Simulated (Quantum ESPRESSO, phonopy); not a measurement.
# NaI: gap against volume, fitted and tested on a withheld row

System: NaI, 1 Na and 1 I in the cell, space group Fm-3m. From the study “NaI (Fm-3m): phonons against volume”.

Method: DFT PBE, scalar-relativistic, plane waves, GBRV ultrasoft pseudopotentials (Quantum ESPRESSO 7.5). Settings shared by all rows: cutoff 45 Ry. The fitted bulk modulus rises from 13.1 to 17.4 GPa between 100 and 375 K while the crystal expands, which a sound fit does not give, so modulus and expansion are not to be trusted. The supercell is 7.8 Å across at its narrowest and was not tested against a larger one: only its own wavevectors are exact, and acoustic branches between them, with the entropy at low temperature, can be off.

The table, with one value held back:

```tsv
volume (Å³/atom)	gap (eV)
34.173	3.619
34.87	?
35.568	3.518
36.265	3.472
36.962	3.427
37.834	3.375
```

Choose a law, fit it, and give the withheld gap (volume = 34.87 Å³/atom).

**Law.** While the same band edges bound the gap, it moves smoothly with the deformation; a parabola in u = ln(V/36.265) holds the slope and its change. In symbols, E_g = c0 + c1 u + c2 u², with gap in eV.

**Fit.** Least squares on 5 rows gives c0 = 3.47159, c1 = -2.36456 and c2 = 1.95317.

```tsv
volume (Å³/atom)	u	computed	fit	computed − fit
34.173	-0.059417	3.619	3.6190	0.0000
35.568	-0.019407	3.518	3.5182	-0.0002
36.265	0	3.472	3.4716	0.0004
36.962	0.019037	3.427	3.4273	-0.0003
37.834	0.042355	3.375	3.3749	0.0001
```

The slope at u = 0 is -2.36 eV per unit of ln V, the volume deformation potential of the gap.

**Prediction.** At volume = 34.87 Å³/atom, u = -0.039226, so the law predicts 3.5673 eV. The computed value is 3.567 eV, within one unit of its last digit of the prediction. The row lies between fitted rows, so this is an interpolation. The miss is of the size of the rounding of the printed values.

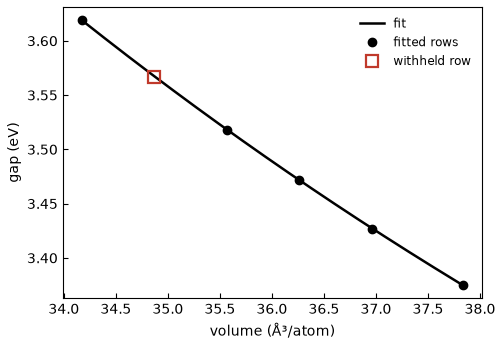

The rows, the fitted law and the withheld row.

Measured cost of this study's runs, whether or not they are used above (PBE, NaI, cutoff 45 Ry), on shared hosts:

| program | run | atoms | k-mesh | supercell | hardware | runs | wall time |
| --- | --- | --- | --- | --- | --- | --- | --- |
| Quantum ESPRESSO's pw.x | SCF | 2 | 6×6×6 | – | 4 MPI ranks of Intel Xeon Platinum 8375C at 2.90GHz (Ice Lake) | 7 | 5.8 to 8.9 s each |
| Quantum ESPRESSO's pw.x | cell relaxation | 2 | 6×6×6 | – | 4 MPI ranks of Intel Xeon Platinum 8375C at 2.90GHz (Ice Lake) | 1 | 35 s |
| Quantum ESPRESSO's ph.x | phonons by linear response | 2 | 6×6×6 | – | 4 MPI ranks of Intel Xeon Platinum 8375C at 2.90GHz (Ice Lake) | 6 | 78 s to 1.9 min each |
| Quantum ESPRESSO's pw.x | SCF | 16 in the unit cell | 3×3×3 | 2×2×2 | 2 MPI ranks of Intel Xeon Platinum 8375C at 2.90GHz (Ice Lake) | 3 | 3.4 to 5 min each |
| Quantum ESPRESSO's pw.x | SCF | 16 in the unit cell | 2×2×2 | 2×2×2 | 2 MPI ranks of Intel Xeon Platinum 8375C at 2.90GHz (Ice Lake) | 4 | 3.1 to 4.6 min each |

Each time is that of one step. Some steps read the files of earlier runs, which need not all be listed here.

[Logs are printed without paths, hosts, clocks, repeated set-up lines and the standing remarks that a program may print on its own settings, such as how far it seeks lower states.]

[Hosts, paths, dates, database ids (printed as entryN), source tags and the programs' standing remarks are cut or masked in the printed files.]

[A step with changed settings may run another functional than the one named; its input shows which.]
